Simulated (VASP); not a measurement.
# Which magnetic order does Cr2CoO4 (Cochromite) take?

Wanted: the lowest of several collinear orders of Cr2CoO4 (Cochromite). The start is a cell from a database of measured crystal structures.

Calculated with VASP 6.6.1; PBE, DFT+U (Co d 3.5 eV, Cr d 3.5 eV), spin-polarised, from parallel moments; plane waves and PAW (Cr_pv, Co, O), in the first sound run; inputs show where later runs differ.

### 1. The starting structure

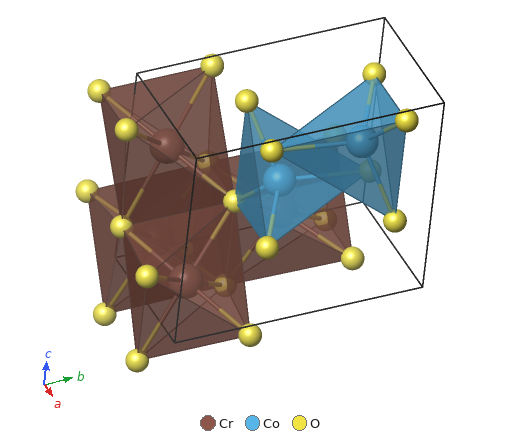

Start, viewed slightly off an axis; chromium brown, cobalt blue, oxygen yellow. Some periodic images of atoms are drawn too.

Coordinates:

```xyz
14
Lattice="0.0000 4.1673 4.1673 4.1673 0.0000 4.1673 4.1673 4.1673 0.0000" Properties=species:S:1:pos:R:3 pbc="T T T"
Cr    1.0418    1.0418    1.0418
Cr    1.0418    3.1255    3.1255
Cr    3.1255    3.1255    1.0418
Cr    3.1255    1.0418    3.1255
Co    6.2509    6.2509    6.2509
Co    4.1673    4.1673    4.1673
O     7.3845    7.3845    7.3845
O     3.0338    5.3008    5.3008
O     5.1174    5.1174    7.3845
O     5.3008    3.0338    5.3008
O     7.3845    5.1174    5.1174
O     3.0338    3.0338    3.0338
O     5.1174    7.3845    5.1174
O     5.3008    5.3008    3.0338
```

### 2. Magnetic order, start order ferro

Each run starts from other signs of the moments at the same geometry and cutoff; gentle mixing helps it keep them. Any wave vector in a name is a fraction of the reciprocal vectors of the first cell as typed.

The input, INCAR:

```
SYSTEM = Cr2CoO4
PREC = Normal
ENCUT = 480
EDIFF = 1E-06
NELM = 150
ISMEAR = -1
SIGMA = 0.05
LREAL = .FALSE.
ALGO = Normal
GGA = PE
NBANDS = 79
ISPIN = 2
MAGMOM = 3 3 3 3 3 3 0 0 0 0 0 0 0 0
LDAU = .TRUE.
LDAUTYPE = 2
LDAUL = 2 2 -1
LDAUU = 3.5 3.5 0
LDAUJ = 0 0 0
LDAUPRINT = 1
LASPH = .TRUE.
LMAXMIX = 4
LORBIT = 11
LWAVE = .FALSE.
LCHARG = .TRUE.
KPAR = 4
AMIX = 0.2
BMIX = 1E-04
AMIX_MAG = 0.8
BMIX_MAG = 1E-04
```

The input, POSCAR:

```
Cr2CoO4
1.0
    0.0000000000      4.1673000000      4.1673000000
    4.1673000000      0.0000000000      4.1673000000
    4.1673000000      4.1673000000      0.0000000000
Cr Co O
4 2 8
Direct
    0.1250000000      0.1250000000      0.1250000000
    0.6250000000      0.1250000000      0.1250000000
    0.1250000000      0.1250000000      0.6250000000
    0.1250000000      0.6250000000      0.1250000000
    0.7500000000      0.7500000000      0.7500000000
    0.5000000000      0.5000000000      0.5000000000
    0.8860000000      0.8860000000      0.8860000000
    0.9080000000      0.3640000000      0.3640000000
    0.8860000000      0.8860000000      0.3420000000
    0.3640000000      0.9080000000      0.3640000000
    0.3420000000      0.8860000000      0.8860000000
    0.3640000000      0.3640000000      0.3640000000
    0.8860000000      0.3420000000      0.8860000000
    0.3640000000      0.3640000000      0.9080000000
```

The input, KPOINTS:

```
Automatic mesh
0
Gamma
6 6 6
0 0 0
```

PAW data sets: Cr_pv, Co and O (PBE family, release 64).

Run with:

```bash
mpirun -np 4 vasp_std
```

The log of the run:

```text
[banner, memory and clock lines left out]
running    4 mpi-ranks, on    1 nodes
 distrk:  each k-point on    1 cores,    4 groups
 distr:  one band on    1 cores,    1 groups

 POSCAR found type information on POSCAR CrCoO
 POSCAR found :  3 types and      14 ions
 LDA part: xc-table for (Slater+PW92), standard interpolation
 POSCAR, INCAR and KPOINTS ok, starting setup
 FFT: planning ... GRIDC
 FFT: planning ... GRID_SOFT
 FFT: planning ... GRID
 WAVECAR not read
 entering main loop
       N       E                     dE             d eps       ncg     rms          rms(c)
DAV:   1     0.155354342683E+04    0.15535E+04   -0.55397E+04  5072   0.162E+03
DAV:   2     0.116915472788E+03   -0.14366E+04   -0.13187E+04  5115   0.491E+02
DAV:   3    -0.105309590724E+03   -0.22223E+03   -0.20802E+03  5582   0.200E+02
DAV:   4    -0.117744515154E+03   -0.12435E+02   -0.12214E+02  5718   0.486E+01
DAV:   5    -0.118088176049E+03   -0.34366E+00   -0.34293E+00  6639   0.838E+00    0.496E+01
DAV:   6    -0.102137107115E+03    0.15951E+02   -0.59479E+01  7277   0.518E+01    0.349E+01
DAV:   7    -0.103649907366E+03   -0.15128E+01   -0.17619E+01  6951   0.271E+01    0.241E+01
DAV:   8    -0.104158508761E+03   -0.50860E+00   -0.19720E+00  5517   0.755E+00    0.199E+01
DAV:   9    -0.104570357694E+03   -0.41185E+00   -0.40877E-01  6316   0.401E+00    0.757E+00
DAV:  10    -0.104683828959E+03   -0.11347E+00   -0.11647E-01  6466   0.276E+00    0.210E+00
DAV:  11    -0.104695558062E+03   -0.11729E-01   -0.28039E-02  6598   0.982E-01    0.775E-01
DAV:  12    -0.104696337652E+03   -0.77959E-03   -0.11058E-02  6046   0.478E-01    0.368E-01
DAV:  13    -0.104697363498E+03   -0.10258E-02   -0.30129E-03  6234   0.332E-01    0.203E-01
DAV:  14    -0.104697279108E+03    0.84390E-04   -0.39157E-04  6791   0.128E-01    0.121E-01
DAV:  15    -0.104697397618E+03   -0.11851E-03   -0.23020E-04  6818   0.818E-02    0.712E-02
DAV:  16    -0.104697430555E+03   -0.32937E-04   -0.39966E-05  6842   0.453E-02    0.155E-02
DAV:  17    -0.104697431375E+03   -0.81996E-06   -0.75221E-06  6432   0.184E-02
   1 F= -.10469743E+03 E0= -.10469743E+03  d E =-.101839E-09  mag=    18.0000
```

Wall time 2.3 min (4 MPI ranks of AMD EPYC 7R43, shared host); peak memory 1.3 GiB; 9 min of CPU time.

The logs omit lines about the potential files and the build; timing stands in the text.

OUTCAR, selected parts (step 2):

```text
ion  position               nearest neighbor table
   1  0.125  0.125  0.125-   8 2.00  10 2.00  11 2.00  13 2.00   9 2.00  14 2.00   2 2.95   3 2.95
                             4 2.95   3 2.95   4 2.95   2 2.95
   2  0.625  0.125  0.125-   7 2.00  12 2.00  10 2.00   9 2.00  13 2.00  14 2.00   1 2.95   3 2.95
                             4 2.95   1 2.95   3 2.95   4 2.95
   3  0.125  0.125  0.625-   7 2.00  12 2.00  10 2.00  11 2.00   8 2.00  13 2.00   1 2.95   1 2.95
                             2 2.95   4 2.95   4 2.95   2 2.95
   4  0.125  0.625  0.125-   7 2.00  12 2.00   9 2.00  11 2.00   8 2.00  14 2.00   1 2.95   3 2.95
                             1 2.95   2 2.95   3 2.95   2 2.95
   5  0.750  0.750  0.750-   9 1.96  11 1.96  13 1.96   7 1.96
   6  0.500  0.500  0.500-   8 1.96  10 1.96  14 1.96  12 1.96
   7  0.886  0.886  0.886-   5 1.96   3 2.00   4 2.00   2 2.00
   8  0.908  0.364  0.364-   6 1.96   1 2.00   4 2.00   3 2.00
   9  0.886  0.886  0.342-   5 1.96   1 2.00   4 2.00   2 2.00
  10  0.364  0.908  0.364-   6 1.96   1 2.00   3 2.00   2 2.00
  11  0.342  0.886  0.886-   5 1.96   1 2.00   4 2.00   3 2.00
  12  0.364  0.364  0.364-   6 1.96   3 2.00   4 2.00   2 2.00
  13  0.886  0.342  0.886-   5 1.96   1 2.00   3 2.00   2 2.00
  14  0.364  0.364  0.908-   6 1.96   1 2.00   4 2.00   2 2.00

  LATTYP: Found a face centered cubic cell.
 ALAT       =     8.3346000000

 Subroutine GETGRP returns: Found 48 space group operations
 (whereof 24 operations were pure point group operations)

The static configuration has the point symmetry T_d .
 The point group associated with its full space group is O_h .

 Found     16 irreducible k-points:

   k-points           NKPTS =     16   k-points in BZ     NKDIM =     16   number of bands    NBANDS=     79

   dimension x,y,z NGX =    32 NGY =   32 NGZ =   32
   dimension x,y,z NGXF=    64 NGYF=   64 NGZF=   64

   ENCUT  =  480.0 eV  35.28 Ry    5.94 a.u.  10.53 10.53 10.53*2*pi/ulx,y,z

   NELECT =     114.0000    total number of electrons

 k-points in reciprocal lattice and weights: Automatic mesh
   0.00000000  0.00000000  0.00000000       0.005
   0.16666667  0.00000000  0.00000000       0.037
   0.33333333  0.00000000  0.00000000       0.037
   0.50000000  0.00000000  0.00000000       0.019
   0.16666667  0.16666667  0.00000000       0.028
   0.33333333  0.16666667  0.00000000       0.111
   0.50000000  0.16666667  0.00000000       0.111
  -0.33333333  0.16666667  0.00000000       0.111
  -0.16666667  0.16666667  0.00000000       0.056
[...]
-0.33333333  0.33333333  0.16666667       0.111
  -0.33333333  0.50000000  0.16666667       0.056

atom =   1  type =  1  l = 2

 onsite density matrix

spin component  1

  0.9532  0.0001  0.0088  0.0001 -0.0000
  0.0001  0.9532 -0.0044  0.0001  0.0076
  0.0088 -0.0044  0.3170 -0.0044  0.0000
  0.0001  0.0001 -0.0044  0.9532 -0.0076
 -0.0000  0.0076  0.0000 -0.0076  0.3170

spin component  2

  0.0470 -0.0008 -0.0086 -0.0008  0.0000
 -0.0008  0.0470  0.0043 -0.0008 -0.0074
 -0.0086  0.0043  0.2148  0.0043  0.0000
 -0.0008 -0.0008  0.0043  0.0470  0.0074
  0.0000 -0.0074  0.0000  0.0074  0.2148

 occupancies and eigenvectors

  o =  0.0455  v =  0.0000  0.0000  0.0000  0.0000  0.0000 -0.5774 -0.5774 -0.0000 -0.5774 -0.0000      0.0000  0.0000  0.0000  0.0000  0.0000  0.0000  0.0000  0.0000  0.0000  0.0000
  o =  0.0471  v =  0.0000  0.0000  0.0000  0.0000  0.0000 -0.8139  0.4415 -0.0623  0.3725  0.0031      0.0000  0.0000  0.0000  0.0000  0.0000  0.0000  0.0000  0.0000  0.0000  0.0000
  o =  0.0471  v =  0.0000  0.0000  0.0000  0.0000  0.0000  0.0398  0.6850  0.0031 -0.7248  0.0623      0.0000  0.0000  0.0000  0.0000  0.0000  0.0000  0.0000  0.0000  0.0000  0.0000
  o =  0.2155  v =  0.0000  0.0000  0.0000  0.0000  0.0000  0.0401 -0.0472 -0.7864  0.0071  0.6146      0.0000  0.0000  0.0000  0.0000  0.0000  0.0000  0.0000  0.0000  0.0000  0.0000
  o =  0.2155  v =  0.0000  0.0000  0.0000  0.0000  0.0000 -0.0314 -0.0191  0.6146  0.0505  0.7864      0.0000  0.0000  0.0000  0.0000  0.0000  0.0000  0.0000  0.0000  0.0000  0.0000
  o =  0.3168  v = -0.0139  0.0075  0.9988  0.0064 -0.0462  0.0000  0.0000  0.0000  0.0000  0.0000      0.0000  0.0000  0.0000  0.0000  0.0000  0.0000  0.0000  0.0000  0.0000  0.0000
  o =  0.3168  v =  0.0006  0.0117 -0.0462 -0.0123 -0.9988  0.0000  0.0000  0.0000  0.0000  0.0000      0.0000  0.0000  0.0000  0.0000  0.0000  0.0000  0.0000  0.0000  0.0000  0.0000
  o =  0.9533  v =  0.3221  0.4886  0.0067 -0.8107  0.0156  0.0000  0.0000  0.0000  0.0000  0.0000      0.0000  0.0000  0.0000  0.0000  0.0000  0.0000  0.0000  0.0000  0.0000  0.0000
  o =  0.9533  v =  0.7502 -0.6540  0.0156 -0.0961 -0.0067  0.0000  0.0000  0.0000  0.0000  0.0000      0.0000  0.0000  0.0000  0.0000  0.0000  0.0000  0.0000  0.0000  0.0000  0.0000
  o =  0.9533  v =  0.5774  0.5774  0.0000  0.5774  0.0000  0.0000  0.0000  0.0000  0.0000  0.0000      0.0000  0.0000  0.0000  0.0000  0.0000  0.0000  0.0000  0.0000  0.0000  0.0000

atom =   2  type =  1  l = 2

 onsite density matrix

spin component  1

  0.9532 -0.0001 -0.0088  0.0001  0.0000
 -0.0001  0.9532 -0.0044 -0.0001  0.0076
 -0.0088 -0.0044  0.3170  0.0044  0.0000
  0.0001 -0.0001  0.0044  0.9532  0.0076
  0.0000  0.0076  0.0000  0.0076  0.3170

spin component  2

  0.0470  0.0008  0.0086 -0.0008  0.0000
  0.0008  0.0470  0.0043  0.0008 -0.0074
  0.0086  0.0043  0.2148 -0.0043  0.0000
 -0.0008  0.0008 -0.0043  0.0470 -0.0074
  0.0000 -0.0074  0.0000 -0.0074  0.2148

 occupancies and eigenvectors

  o =  0.0455  v =  0.0000  0.0000  0.0000  0.0000  0.0000  0.5774 -0.5774 -0.0000  0.5774 -0.0000      0.0000  0.0000  0.0000  0.0000  0.0000  0.0000  0.0000  0.0000  0.0000  0.0000
  o =  0.0471  v =  0.0000  0.0000  0.0000  0.0000  0.0000 -0.7604 -0.6340  0.0582  0.1263 -0.0224      0.0000  0.0000  0.0000  0.0000  0.0000  0.0000  0.0000  0.0000  0.0000  0.0000
  o =  0.0471  v =  0.0000  0.0000  0.0000  0.0000  0.0000  0.2931 -0.5119 -0.0224 -0.8051 -0.0582      0.0000  0.0000  0.0000  0.0000  0.0000  0.0000  0.0000  0.0000  0.0000  0.0000
  o =  0.2155  v =  0.0000  0.0000  0.0000  0.0000  0.0000 -0.0422 -0.0458 -0.8275 -0.0035  0.5579      0.0000  0.0000  0.0000  0.0000  0.0000  0.0000  0.0000  0.0000  0.0000  0.0000
  o =  0.2155  v =  0.0000  0.0000  0.0000  0.0000  0.0000  0.0285 -0.0223  0.5579 -0.0508  0.8275      0.0000  0.0000  0.0000  0.0000  0.0000  0.0000  0.0000  0.0000  0.0000  0.0000
  o =  0.3168  v =  0.0139  0.0075  0.9985 -0.0063 -0.0512  0.0000  0.0000  0.0000  0.0000  0.0000      0.0000  0.0000  0.0000  0.0000  0.0000  0.0000  0.0000  0.0000  0.0000  0.0000
[...]
o =  0.9613  v =  0.0000  0.0000  0.0000  0.0000  0.0000  0.0000  0.0000  0.0375 -0.0000 -0.9993      0.0000  0.0000  0.0000  0.0000  0.0000  0.0000  0.0000  0.0000  0.0000  0.0000
  o =  0.9678  v =  0.0000  0.0000  0.9805 -0.0000 -0.1966  0.0000  0.0000  0.0000  0.0000  0.0000      0.0000  0.0000  0.0000  0.0000  0.0000  0.0000  0.0000  0.0000  0.0000  0.0000
  o =  0.9678  v =  0.0000 -0.0000  0.1966 -0.0000  0.9805  0.0000  0.0000  0.0000  0.0000  0.0000      0.0000  0.0000  0.0000  0.0000  0.0000  0.0000  0.0000  0.0000  0.0000  0.0000
  o =  0.9890  v =  0.0000 -0.1531  0.0000  0.9882 -0.0000  0.0000  0.0000  0.0000  0.0000  0.0000      0.0000  0.0000  0.0000  0.0000  0.0000  0.0000  0.0000  0.0000  0.0000  0.0000
  o =  0.9890  v =  0.0000  0.9882  0.0000  0.1531  0.0000  0.0000  0.0000  0.0000  0.0000  0.0000      0.0000  0.0000  0.0000  0.0000  0.0000  0.0000  0.0000  0.0000  0.0000  0.0000
  o =  0.9890  v =  1.0000  0.0000  0.0000  0.0000  0.0000  0.0000  0.0000  0.0000  0.0000  0.0000      0.0000  0.0000  0.0000  0.0000  0.0000  0.0000  0.0000  0.0000  0.0000  0.0000

 average (electrostatic) potential at core
       1 -70.1245       2 -70.1245       3 -70.1245       4 -70.1245       5 -82.4556
       6 -82.4556       7 -68.9690       8 -68.9690       9 -68.9690      10 -68.9690
      11 -68.9690      12 -68.9690      13 -68.9690      14 -68.9690

 E-fermi :   6.7395

 spin component 1
 k-point     1 :       0.0000    0.0000    0.0000
  band No.  band energies     occupation
    ...
     62       4.9554      1.00000
     63       4.9554      1.00000
     64       4.9969      1.00000
     65       4.9970      1.00000
     66       4.9970      1.00000
     67       9.5444      0.00000
     68       9.5930      0.00000
     69       9.5932      0.00000
     70       9.5939      0.00000
     71       9.7335      0.00000
    ...

 k-point     2 :       0.1667    0.0000    0.0000
  band No.  band energies     occupation
    ...
     62       4.9066      1.00000
     63       4.9467      1.00000
     64       5.1353      1.00000
     65       5.1355      1.00000
     66       5.2147      1.00000
     67       9.4968      0.00000
     68       9.5331      0.00000
     69       9.5335      0.00000
     70       9.6107      0.00000
     71       9.6115      0.00000
    ...

 k-point     3 :       0.3333    0.0000    0.0000
  band No.  band energies     occupation
    ...
     62       4.9816      1.00000
     63       5.0497      1.00000
     64       5.2514      1.00000
     65       5.2516      1.00000
     66       5.3215      1.00000
     67       9.3299      0.00000
     68       9.3878      0.00000
     69       9.3881      0.00000
     70       9.4151      0.00000
     71       9.4161      0.00000
    ...

 k-point     4 :       0.5000    0.0000    0.0000
  band No.  band energies     occupation
    ...
     62       5.1514      1.00000
     63       5.1517      1.00000
     64       5.2327      1.00000
     65       5.2330      1.00000
     66       5.3458      1.00000
     67       9.2558      0.00000
     68       9.3129      0.00000
     69       9.3132      0.00000
     70       9.3302      0.00000
     71       9.3312      0.00000
    ...

 k-point     5 :       0.1667    0.1667    0.0000
  band No.  band energies     occupation
    ...
     62       4.8812      1.00000
     63       4.9043      1.00000
     64       5.0495      1.00000
     65       5.3096      1.00000
     66       5.3096      1.00000
     67       9.3045      0.00000
     68       9.4015      0.00000
     69       9.5419      0.00000
     70       9.5420      0.00000
     71       9.6357      0.00000
    ...

 k-point     6 :       0.3333    0.1667    0.0000
  band No.  band energies     occupation
    ...
     62       4.9734      1.00000
     63       5.0175      1.00000
     64       5.1760      1.00000
     65       5.4270      1.00000
     66       5.4363      1.00000
     67       9.0809      0.00000
     68       9.1956      0.00000
     69       9.3762      0.00000
     70       9.4069      0.00000
     71       9.5534      0.00000
    ...

  Total        9.3439193      9.3439193      9.3439193      0.0000000      0.0000000      0.0000000
  in kB      103.4297246    103.4297246    103.4297246      0.0000000      0.0000000      0.0000000
  external PRESSURE =     103.4297246 kB  Pullay stress =       0.0000000 kB

  energy-cutoff  :      480.00
  volume of cell :      144.74
      direct lattice vectors                 reciprocal lattice vectors
     0.000000000  4.167300000  4.167300000    -0.119981763  0.119981763  0.119981763
     4.167300000  0.000000000  4.167300000     0.119981763 -0.119981763  0.119981763
     4.167300000  4.167300000  0.000000000     0.119981763  0.119981763 -0.119981763

 POSITION                                       TOTAL-FORCE (eV/Angst)
 -----------------------------------------------------------------------------------
      1.04183      1.04183      1.04183        -0.000000      0.000000      0.000000
      1.04183      3.12548      3.12548        -0.000000      0.000000      0.000000
      3.12548      3.12548      1.04183        -0.000000      0.000000      0.000000
      3.12548      1.04183      3.12548        -0.000000      0.000000      0.000000
      6.25095      6.25095      6.25095        -0.000000      0.000000      0.000000
      4.16730      4.16730      4.16730        -0.000000      0.000000      0.000000
      7.38446      7.38446      7.38446        -0.102058     -0.102058     -0.102058
      3.03379      5.30081      5.30081         0.102058     -0.102058     -0.102058
      5.11744      5.11744      7.38446         0.102058      0.102058     -0.102058
      5.30081      3.03379      5.30081        -0.102058      0.102058     -0.102058
      7.38446      5.11744      5.11744        -0.102058      0.102058      0.102058
      3.03379      3.03379      3.03379         0.102058      0.102058      0.102058
      5.11744      7.38446      5.11744         0.102058     -0.102058      0.102058
      5.30081      5.30081      3.03379        -0.102058     -0.102058      0.102058
 -----------------------------------------------------------------------------------
    total drift:                               -0.000000     -0.000000      0.000000

  FREE ENERGIE OF THE ION-ELECTRON SYSTEM (eV)
  ---------------------------------------------------
  free  energy   TOTEN  =      -104.6974313751 eV

  energy  without entropy=     -104.6974313750  energy(sigma->0) =     -104.69743138

 total charge
# of ion       s       p       d       tot
------------------------------------------
    1        0.306   6.359   4.032  10.697
    2        0.306   6.359   4.032  10.697
    3        0.306   6.359   4.032  10.697
    4        0.306   6.359   4.032  10.697
    5        0.345   0.429   7.125   7.900
    6        0.345   0.429   7.125   7.900
    7        1.557   3.523   0.000   5.080
    8        1.557   3.523   0.000   5.080
    9        1.557   3.523   0.000   5.080
   10        1.557   3.523   0.000   5.080
   11        1.557   3.523   0.000   5.080
   12        1.557   3.523   0.000   5.080
   13        1.557   3.523   0.000   5.080
   14        1.557   3.523   0.000   5.080
--------------------------------------------------
tot         14.375  54.473  30.380  99.228

 magnetization (x)
# of ion       s       p       d       tot
------------------------------------------
    1        0.031   0.032   2.917   2.980
    2        0.031   0.032   2.917   2.980
    3        0.031   0.032   2.917   2.980
    4        0.031   0.032   2.917   2.980
    5        0.024   0.052   2.652   2.728
    6        0.024   0.052   2.652   2.728
    7        0.001   0.012   0.000   0.013
    8        0.001   0.012   0.000   0.013
    9        0.001   0.012   0.000   0.013
   10        0.001   0.012   0.000   0.013
   11        0.001   0.012   0.000   0.013
   12        0.001   0.012   0.000   0.013
   13        0.001   0.012   0.000   0.013
   14        0.001   0.012   0.000   0.013
--------------------------------------------------
tot          0.182   0.326  16.971  17.479

[... 6 further parts left out ...]
```

The magnetic state follows from one typed start and may not be the lowest. The gap is read on the k-mesh alone, so it is an upper bound where the band edges lie off the mesh.

This step gave:

```
electronic cycles                                 : 17
electrons                                         : 114
free energy (TOTEN)                               : -104.6974 eV
Fermi energy                                      : 6.739 eV
moment of the cell, from the last line of the log : 18 μB
metallic                                          : no
gap on the k-mesh                                 : 2.621 eV
least direct gap on the k-mesh                    : 2.621 eV
```

Spin moment in the PAW sphere by atom:

```csv
atom,spin moment in the PAW sphere (μB)
Cr1,2.98
Cr2,2.98
Cr3,2.98
Cr4,2.98
Co5,2.73
Co6,2.73
O7,0.01
O8,0.01
O9,0.01
O10,0.01
O11,0.01
O12,0.01
O13,0.01
O14,0.01
```

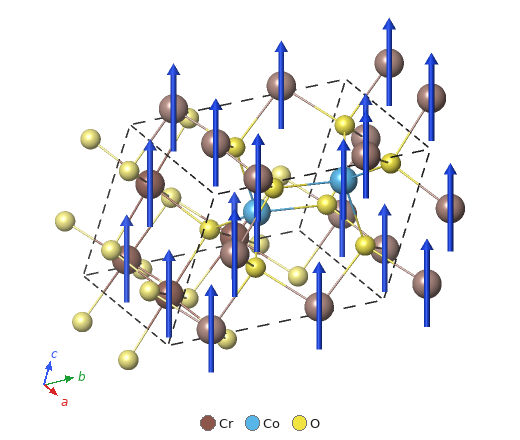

Spin moment in the PAW sphere as arrows, the longest 2.98 μB. Up and down stand for the sign. Arrows give size and sign along the axis of quantisation, drawn up and down the page. Some periodic images of atoms are drawn too.

(Continued in part 2 of 3.)

[Lines on the potential files, build, host, timing and source positions are cut from VASP's logs without a mark.]

[Logs are printed without paths, hosts, clocks, repeated set-up lines and the standing remarks that a program may print on its own settings, such as how far it seeks lower states.]

[Hosts, paths, dates, database ids (printed as entryN), source tags and the programs' standing remarks are cut or masked in the printed files.]

[Runs that stopped without an error message from VASP are left out.]

[In band tables of VASP the shares of atoms and orbitals are scaled to a sum of 1 inside the atoms' spheres.]
